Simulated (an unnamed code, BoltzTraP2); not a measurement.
## Strain and the band edges of BeSe

What does a small strain do to the gap and valleys of BeSe? The cell was relaxed beforehand at this level; its volume lies 0.7 % over that of the starting entry.

Method: DFT LDA, scalar-relativistic, plane waves, PAW, in the unnamed code.

The database entry behind the starting cell differs from later determinations by our own check (about 1.3 % short), so it need not match the best structure at ambient conditions.

## 1. The starting structure

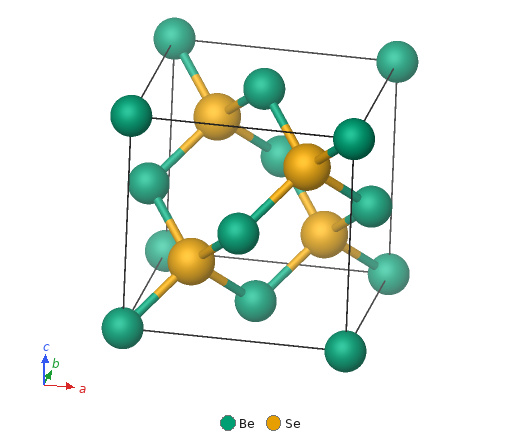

The starting structure, seen slightly off an axis (beryllium teal, selenium orange). This picture shows the conventional cell, with its axes. Bonds to atoms that aren't drawn are left out. Some periodic images of atoms are drawn too.

## 2. Tighter thresholds

The runs that follow take small differences, which need a base closer to rest than an ordinary relaxation gives.

input.yaml

```yaml
crystal:
  lattice:
    - [0.0, 2.5407322963, 2.5407322963]
    - [2.5407322963, 0.0, 2.5407322963]
    - [2.5407322963, 2.5407322963, 0.0]
  atoms:
    - { symbol: Be, position: [0.0, 0.0, 0.0] }
    - { symbol: Se, position: [0.75, 0.75, 0.75] }
kpoints:
  mp_grid: { grid: [10, 10, 10] }
hamiltonian:
  xc: lda
scf:
  occupations: { method: fixed }
output:
  forces: true
  stress: true
  eigenvalues: true
relax:
  adjacent_minimum: "off"
  f_tol: 0.001
  max_steps: 60
  cell: { stress_tol: 0.01 }
```

Command:

```bash
> dft run input.yaml --threads 2 --pin off --max-ram 5120MiB --backend cpu --events-out ev --progress --plain --runs-dir out
```

Numbers of over 12 decimals in the logs are rounded to 6 here.

The log of the run:

```text
Engine: dft, aarch64-unknown-linux-gnu
Pseudopotentials: kind: paw
Pseudopotential: Be, paw, valence charge 2, recommended cutoff 420 eV (normal), Be.paw
Pseudopotential: Se, paw, valence charge 16, recommended cutoff 420 eV (normal), Se.paw
Functional definition: SPW92
  exchange = slater_x
  correlation = pw_c
Crystal: 2 atoms, lattice volume = 32.802 Å³
Basis set: ecut = 420 eV, 645 PW (Γ)
[...]
--- Relaxed structure (1 steps of the walk, 1 accepted, 1 SCFs on fresh bases) ---
  F+E_penalty+E_count = -5473.13645021 eV   max|allowed force component| = 1.900e-16 eV/Å   (the final SCF, on the basis selected at the relaxed cell)
  cell:  # Å, volume = 32.8025 Å³
    - [0.0, 2.5407322963, 2.5407322963]
    - [2.5407322963, 0.0, 2.5407322963]
    - [2.5407322963, 2.5407322963, 0.0]
  atoms:
    - { symbol: Be, position: [0.0, 0.0, 0.0] }
    - { symbol: Se, position: [0.750000, 0.750000, 0.750000] }
[key lines of the parts left out:]
SCF converged after 5 iterations
Free energy (F): -5473.136450 eV
Fermi energy:    7.216934 eV
P = ⅓ Tr σ = 0.0011 GPa (0.011 kbar)
```

Elapsed: 2.5 s, on 2 threads of Arm Neoverse V2, shared host; peak memory 0.3 GiB; 4.6 s of CPU time.

Little changed from the start: no atom moved by 0.005 Å and no cell edge by 0.1 %.

Numbers from this step:

```
free energy                         : -5473.1365 eV
pressure                            : 0.001136 GPa
energy per atom                     : -2736.5682 eV
volume per atom                     : 16.40 Å³
VBM k                               : 0, 0, 0
CBM k                               : 0, -0.5, -0.5
gap on the ground-state mesh        : 2.402 eV
direct gap on the ground-state mesh : 4.434 eV
```

## 3. Curvature at the band edges

Central differences along 13 directions give the curvature at each extremum. Two step lengths are used, which the caption names.

input.yaml, the sections that differ from step 2:

```yaml
scf:
  occupations: { method: gaussian, width: 0.01 }
  n_extra_bands: 8
output:
  eigenvalues: true
  eigenstates:
    kpoints:
      - [0.0, -0.5, -0.5]
      - [0.0, -0.496765039, -0.496765039]
      - [0.003234961, -0.5, -0.496765039]
      - [0.003234961, -0.496765039, -0.5]
      - [0.002287463, -0.497712537, -0.495425075]
      - [-0.002287463, -0.497712537, -0.5]
      - [0.002287463, -0.495425075, -0.497712537]
      - [-0.002287463, -0.5, -0.497712537]
      [... 98 more points cut here ...]
checkpoint:
  read: start.run
  write: ck
  compress: false
  write_wavefunctions: false
  write_every: 100000
# crystal, kpoints, hamiltonian: as in step 2
# relax: removed
```

The log of the run:

```text
[...]
Crystal: 2 atoms, lattice volume = 32.802 Å³
Basis set: ecut = 420 eV, 645 PW (Γ)
Bands: 17, of which v1, the nominal top of the filled ones, is band 9 counted from 1 (8 counted from 0)
Symmetry: 24 space group operations
[...]
k-points: 47 of 1000 (time reversal used)
[...]
--- Band table (eV; the first three rows and the last of 47) ---
  k-point 0: bands = [... 5 lower, -6.8630, 7.2169, 7.2169, 7.2169, 11.6514, 12.1687, 12.1687, 12.1687, ... 4 higher]
  k-point 1: bands = [... 5 lower, -6.7593, 6.2584, 7.0663, 7.0663, 11.7767, 12.4158, 12.4158, 13.0276, ... 4 higher]
  k-point 2: bands = [... 5 lower, -6.4652, 4.5230, 6.7310, 6.7310, 11.7455, 12.9101, 12.9101, 14.8174, ... 4 higher]
  k-point 46: bands = [... 5 lower, -4.9188, 2.5409, 3.3873, 3.7732, 12.4346, 13.7646, 15.2929, 16.2494, ... 4 higher]
[key lines of the parts left out:]
SCF converged after 2 iterations
Free energy (F): -5473.136450 eV
Fermi energy:    8.417992 eV
```

The job ended after 2.8 s (2 threads; peak memory 0.29 GiB).

Numbers from this step:

| Item | Value |
| --- | --- |
| gap | 2.402 eV |
| least direct gap at the extrema | 4.434 eV |

Principal masses from central differences at 0.008 and 0.03 1/Å; none where several bands meet, where no mass tensor could be fitted or where the gap at the point is too small for a parabola. Band extrema:

```
      band  point  k1    k2    k3  valleys in the zone  degeneracy  E - E_VBM (eV)  direct gap there (eV)  m1 (m_e)  m2 (m_e)  m3 (m_e)  DOS mass of one valley (m_e)  conductivity mass (m_e)  non-parabolicity (1/eV)
conduction      X   0  -0.5  -0.5                    3           1           2.402                  5.199     0.258     0.258     0.833                         0.381                    0.335                        -
   valence      Γ   0     0     0                    1           3               0                  4.434         -         -         -                             -                        -                        -
```

The refined gap is 2.402 eV, within a few meV of the value on the ground-state mesh. The valence top is threefold here, which spin–orbit coupling would split.

## 4. Strained cell: uniform, +0.5 %

Uniform scaling of the cell gives the volume potentials and the stiffness against it.

The cell differs from the one that the last finished run ended in (a 3.593 → 3.611 Å, b 3.593 → 3.611 Å, c 3.593 → 3.611 Å).

input.yaml

```yaml
crystal:
  lattice:
    - [0.0, 2.5534359578, 2.5534359578]
    - [2.5534359578, 0.0, 2.5534359578]
    - [2.5534359578, 2.5534359578, 0.0]
  atoms:
    - { symbol: Be, position: [0.0, 0.0, 0.0] }
    - { symbol: Se, position: [0.75, 0.75, 0.75] }
kpoints:
  mp_grid: { grid: [8, 8, 8] }
hamiltonian:
  xc: lda
scf:
  occupations: { method: gaussian, width: 0.01 }
  n_extra_bands: 8
output:
  forces: true
  stress: true
  eigenvalues: true
  eigenstates:
    kpoints: [[0.0, 0.5, 0.5], [0.5, 0.0, 0.5], [0.5, 0.5, 0.0], [0.0, 0.0, 0.0]]
  write_potential: true
  volumetric_format: npy
```

The log of the run:

```text
[...]
Crystal: 2 atoms, lattice volume = 33.297 Å³
Basis set: ecut = 420 eV, 645 PW (Γ)
Bands: 17, of which v1, the nominal top of the filled ones, is band 9 counted from 1 (8 counted from 0)
Symmetry: 24 space group operations
[...]
k-points: 29 of 512 (time reversal used)
[...]
k-point 0: bands = [... 5 lower, -6.9637, 7.0166, 7.0166, 7.0166, 11.3389, 11.9710, 11.9710, 11.9710, ... 4 higher]
  k-point 1: bands = [... 5 lower, -6.8064, 5.6626, 6.7970, 6.7970, 11.5239, 12.3297, 12.3297, 13.1737, ... 4 higher]
  k-point 2: bands = [... 5 lower, -6.3779, 3.5212, 6.3688, 6.3688, 11.4637, 12.8842, 12.8842, 15.3644, ... 4 higher]
  k-point 28: bands = [... 5 lower, -5.0703, 2.5634, 3.0644, 3.5899, 13.0695, 14.0916, 14.2871, 15.1694, ... 4 higher]
[key lines of the parts left out:]
SCF converged after 6 iterations
Free energy (F): -5473.134179 eV
Fermi energy:    8.233653 eV
P = ⅓ Tr σ = -1.2150 GPa (-12.150 kbar)
```

Run time: 1.2 s. Hardware: 2 threads; peak memory 0.28 GiB; 2.1 s of CPU time.

From the run's Fermi level; bands 1 to 9 are filled. Levels at the listed points:

```
 k1   k2   k3  band 7 (eV)  band 8 (eV)  band 9 (eV)  band 10 (eV)  band 11 (eV)  band 12 (eV)
  0  0.5  0.5       -6.389       -3.959       -3.959         1.217         2.937         10.54
0.5    0  0.5       -6.389       -3.959       -3.959         1.217         2.937         10.54
0.5  0.5    0       -6.389       -3.959       -3.959         1.217         2.937         10.54
  0    0    0       -1.217       -1.217       -1.217         3.105         3.737         3.737
```

The pressure is -1.21 GPa.

The run ends at a pressure of -1.21 GPa.

## 5. Strained cell: uniform, -0.5 %

The same strain reversed: the difference of the two runs gives the linear term.

The cell differs from the one that the last finished run ended in (a 3.611 → 3.575 Å, b 3.611 → 3.575 Å, c 3.611 → 3.575 Å).

Edit input.yaml of step 4 so:

```diff
@@ -2,5 +2,5 @@
   lattice:
-    - [0.0, 2.5534359578, 2.5534359578]
-    - [2.5534359578, 0.0, 2.5534359578]
-    - [2.5534359578, 2.5534359578, 0.0]
+    - [0.0, 2.5280286348, 2.5280286348]
+    - [2.5280286348, 0.0, 2.5280286348]
+    - [2.5280286348, 2.5280286348, 0.0]
   atoms:
```

The log of the run:

```text
[...]
Crystal: 2 atoms, lattice volume = 32.313 Å³
Basis set: ecut = 420 eV, 609 PW (Γ)
Bands: 17, of which v1, the nominal top of the filled ones, is band 9 counted from 1 (8 counted from 0)
Symmetry: 24 space group operations
[...]
k-points: 29 of 512 (time reversal used)
[...]
k-point 0: bands = [... 5 lower, -6.7601, 7.4220, 7.4220, 7.4220, 11.9705, 12.3700, 12.3700, 12.3700, ... 4 higher]
  k-point 1: bands = [... 5 lower, -6.5958, 6.0303, 7.1911, 7.1911, 12.0331, 12.7436, 12.7436, 13.7375, ... 4 higher]
  k-point 2: bands = [... 5 lower, -6.1460, 3.8206, 6.7442, 6.7442, 11.9664, 13.3123, 13.3123, 15.9738, ... 4 higher]
  k-point 28: bands = [... 5 lower, -4.7558, 2.8451, 3.3059, 3.8463, 13.5083, 14.6030, 14.6952, 15.7487, ... 4 higher]
[key lines of the parts left out:]
SCF converged after 6 iterations
Free energy (F): -5473.134090 eV
Fermi energy:    8.606298 eV
P = ⅓ Tr σ = 1.3051 GPa (13.051 kbar)
```

The job ended after 1.1 s (2 threads; peak memory 0.28 GiB; 2 s of CPU time).

From the run's Fermi level; bands 1 to 9 are filled. Levels at the listed points:

```
 k1   k2   k3  band 7 (eV)  band 8 (eV)  band 9 (eV)  band 10 (eV)  band 11 (eV)  band 12 (eV)
  0  0.5  0.5       -6.517       -4.038       -4.038         1.184         2.953         10.82
0.5    0  0.5       -6.517       -4.038       -4.038         1.184         2.953         10.82
0.5  0.5    0       -6.517       -4.038       -4.038         1.184         2.953         10.82
  0    0    0       -1.184       -1.184       -1.184         3.364         3.764         3.764
```

The pressure is 1.31 GPa.

The run ends at a pressure of 1.31 GPa.

## 6. Strained cell: along z, +0.5 %

A stretch along z lowers the symmetry: it can split degenerate edges and shift valleys on the z axis against those on x and y.

The cell differs from the one that the last finished run ended in (a 3.575 → 3.602 Å, b 3.575 → 3.602 Å, c 3.575 → 3.593 Å).

Edit input.yaml of step 5 so:

```diff
@@ -2,5 +2,5 @@
   lattice:
-    - [0.0, 2.5280286348, 2.5280286348]
-    - [2.5280286348, 0.0, 2.5280286348]
-    - [2.5280286348, 2.5280286348, 0.0]
+    - [0.0, 2.5407322963, 2.5534359578]
+    - [2.5407322963, 0.0, 2.5534359578]
+    - [2.5407322963, 2.5407322963, 0.0]
   atoms:
```

The log of the run:

```text
[...]
Crystal: 2 atoms, lattice volume = 32.966 Å³
Basis set: ecut = 420 eV, 645 PW (Γ)
Bands: 17, of which v1, the nominal top of the filled ones, is band 9 counted from 1 (8 counted from 0)
Symmetry: 8 space group operations
[...]
k-points: 59 of 512 (time reversal used)
[...]
k-point 0: bands = [... 5 lower, -6.8964, 7.1313, 7.1594, 7.1594, 11.5467, 12.0995, 12.0995, 12.1094, ... 4 higher]
  k-point 1: bands = [... 5 lower, -6.7369, 5.7836, 6.9148, 6.9388, 11.6929, 12.4639, 12.4687, 13.3581, ... 4 higher]
  k-point 2: bands = [... 5 lower, -6.3013, 3.6198, 6.4751, 6.5097, 11.6291, 13.0196, 13.0317, 15.5654, ... 4 higher]
  k-point 58: bands = [... 5 lower, -5.0201, 1.9030, 4.3972, 4.3972, 9.5867, 11.3310, 18.9804, 18.9804, ... 4 higher]
[key lines of the parts left out:]
SCF converged after 6 iterations
Free energy (F): -5473.135720 eV
Fermi energy:    8.355144 eV
P = ⅓ Tr σ = -0.4097 GPa (-4.097 kbar)
```

It took 2 s on 2 threads; peak memory 0.3 GiB; 3.8 s of CPU time.

From the run's Fermi level; bands 1 to 9 are filled. Levels at the listed points:

```
 k1   k2   k3  band 7 (eV)  band 8 (eV)  band 9 (eV)  band 10 (eV)  band 11 (eV)  band 12 (eV)
  0  0.5  0.5       -6.419       -4.001       -3.993         1.196         2.928         10.63
0.5    0  0.5       -6.419       -4.001       -3.993         1.196         2.928         10.63
0.5  0.5    0       -6.452       -3.958       -3.958         1.232         2.976         10.63
  0    0    0       -1.224       -1.196       -1.196         3.192         3.744         3.744
```

At this level the gap is 2.39 eV on the k-mesh of the self-consistent run, which can miss the band edges.

## 7. Strained cell: along z, -0.5 %

The opposite sign, so that central differences cancel the even orders.

The cell differs from the one that the last finished run ended in (a 3.602 → 3.584 Å, b 3.602 → 3.584 Å, γ 59.8 → 60.2°).

Edit input.yaml of step 6 so:

```diff
@@ -2,4 +2,4 @@
   lattice:
-    - [0.0, 2.5407322963, 2.5534359578]
-    - [2.5407322963, 0.0, 2.5534359578]
+    - [0.0, 2.5407322963, 2.5280286348]
+    - [2.5407322963, 0.0, 2.5280286348]
     - [2.5407322963, 2.5407322963, 0.0]
```

The log of the run:

```text
[...]
Crystal: 2 atoms, lattice volume = 32.638 Å³
Basis set: ecut = 420 eV, 629 PW (Γ)
Bands: 17, of which v1, the nominal top of the filled ones, is band 9 counted from 1 (8 counted from 0)
Symmetry: 8 space group operations
[...]
k-points: 59 of 512 (time reversal used)
[...]
k-point 0: bands = [... 5 lower, -6.8286, 7.2758, 7.2758, 7.3038, 11.7573, 12.2291, 12.2392, 12.2392, ... 4 higher]
  k-point 1: bands = [... 5 lower, -6.6666, 5.9062, 7.0460, 7.0703, 11.8626, 12.6019, 12.6068, 13.5460, ... 4 higher]
  k-point 2: bands = [... 5 lower, -6.2240, 3.7196, 6.6001, 6.6349, 11.7966, 13.1618, 13.1749, 15.7686, ... 4 higher]
  k-point 58: bands = [... 5 lower, -4.8889, 2.0290, 4.4429, 4.4429, 9.6519, 11.3958, 19.2066, 19.2066, ... 4 higher]
[key lines of the parts left out:]
SCF converged after 6 iterations
Free energy (F): -5473.135698 eV
Fermi energy:    8.477868 eV
P = ⅓ Tr σ = 0.4299 GPa (4.299 kbar)
```

The job ended after 2 s (2 threads; peak memory 0.3 GiB).

From the run's Fermi level; bands 1 to 9 are filled. Levels at the listed points:

```
 k1   k2   k3  band 7 (eV)  band 8 (eV)  band 9 (eV)  band 10 (eV)  band 11 (eV)  band 12 (eV)
  0  0.5  0.5       -6.482           -4       -3.991          1.21         2.967         10.72
0.5    0  0.5       -6.482           -4       -3.991          1.21         2.967         10.72
0.5  0.5    0       -6.449       -4.035       -4.035         1.174         2.918         10.73
  0    0    0       -1.202       -1.202       -1.174         3.279         3.751         3.761
```

The run ends at a pressure of 0.43 GPa.

## 8. Strained cell: shear along [111], +0.5 %

A shear along [111] gives the trigonal potential and C44. The ions follow it, since the sublattices can shift against each other.

The cell differs from the one that the last finished run ended in (a 3.584 → 3.611 Å, b 3.584 → 3.611 Å, c 3.593 → 3.611 Å, α 59.9 → 59.3°, β 59.9 → 59.3°, γ 60.2 → 59.3°).

input.yaml, the sections that differ from step 7:

```yaml
crystal:
  lattice:
    - [0.025407323, 2.5534359578, 2.5534359578]
    - [2.5534359578, 0.025407323, 2.5534359578]
    - [2.5534359578, 2.5534359578, 0.025407323]
  atoms:
    - { symbol: Be, position: [0.0, 0.0, 0.0] }
    - { symbol: Se, position: [0.75, 0.75, 0.75] }
relax:
  adjacent_minimum: "off"
  f_tol: 0.002
  max_steps: 30
# kpoints, hamiltonian, scf, output: as in step 7
```

The log of the run:

```text
[...]
k-point 64: bands = [... 5 lower, -5.4931, 1.2475, 6.1684, 6.1684, 11.7260, 13.2141, 13.2141, 17.1909, ... 4 higher]
--- Relaxed structure (3 steps of the walk, 3 accepted, 0 SCFs on fresh bases) ---
  F+E_penalty+E_count = -5473.13389048 eV   max|allowed force component| = 2.600e-4 eV/Å
  atoms:
    - { symbol: Be, position: [-0.000587272, -0.000587272, -0.000587272] }
    - { symbol: Se, position: [0.750587, 0.750587, 0.750587] }
[key lines of the parts left out:]
SCF converged after 4 iterations
Free energy (F): -5473.133890 eV
Fermi energy:    8.438986 eV
P = ⅓ Tr σ = 0.0194 GPa (0.194 kbar)
```

The job ended after 5 s (2 threads; peak memory 0.32 GiB; 9.5 s of CPU time).

From the run's Fermi level; bands 1 to 9 are filled. Levels at the listed points:

```
 k1   k2   k3  band 7 (eV)  band 8 (eV)  band 9 (eV)  band 10 (eV)  band 11 (eV)  band 12 (eV)
  0  0.5  0.5       -6.473       -4.081       -3.953         1.178          2.93         10.62
0.5    0  0.5       -6.473       -4.081       -3.953         1.178          2.93         10.62
0.5  0.5    0       -6.473       -4.081       -3.953         1.178          2.93         10.62
  0    0    0       -1.305       -1.178       -1.178         3.163         3.664         3.792
```

The relaxation ends 0.2 meV an atom lower, with a largest force component of 2.6e-4 eV/Å.

(Continued in part 2 of 2.)

[Launcher and loader lines and one remark on files are left out of these logs.]

[Logs are printed without paths, hosts, clocks, repeated set-up lines and the standing remarks that a program may print on its own settings, such as how far it seeks lower states.]

[Hosts, paths, dates, database ids (printed as entryN), source tags and the programs' standing remarks are cut or masked in the printed files.]
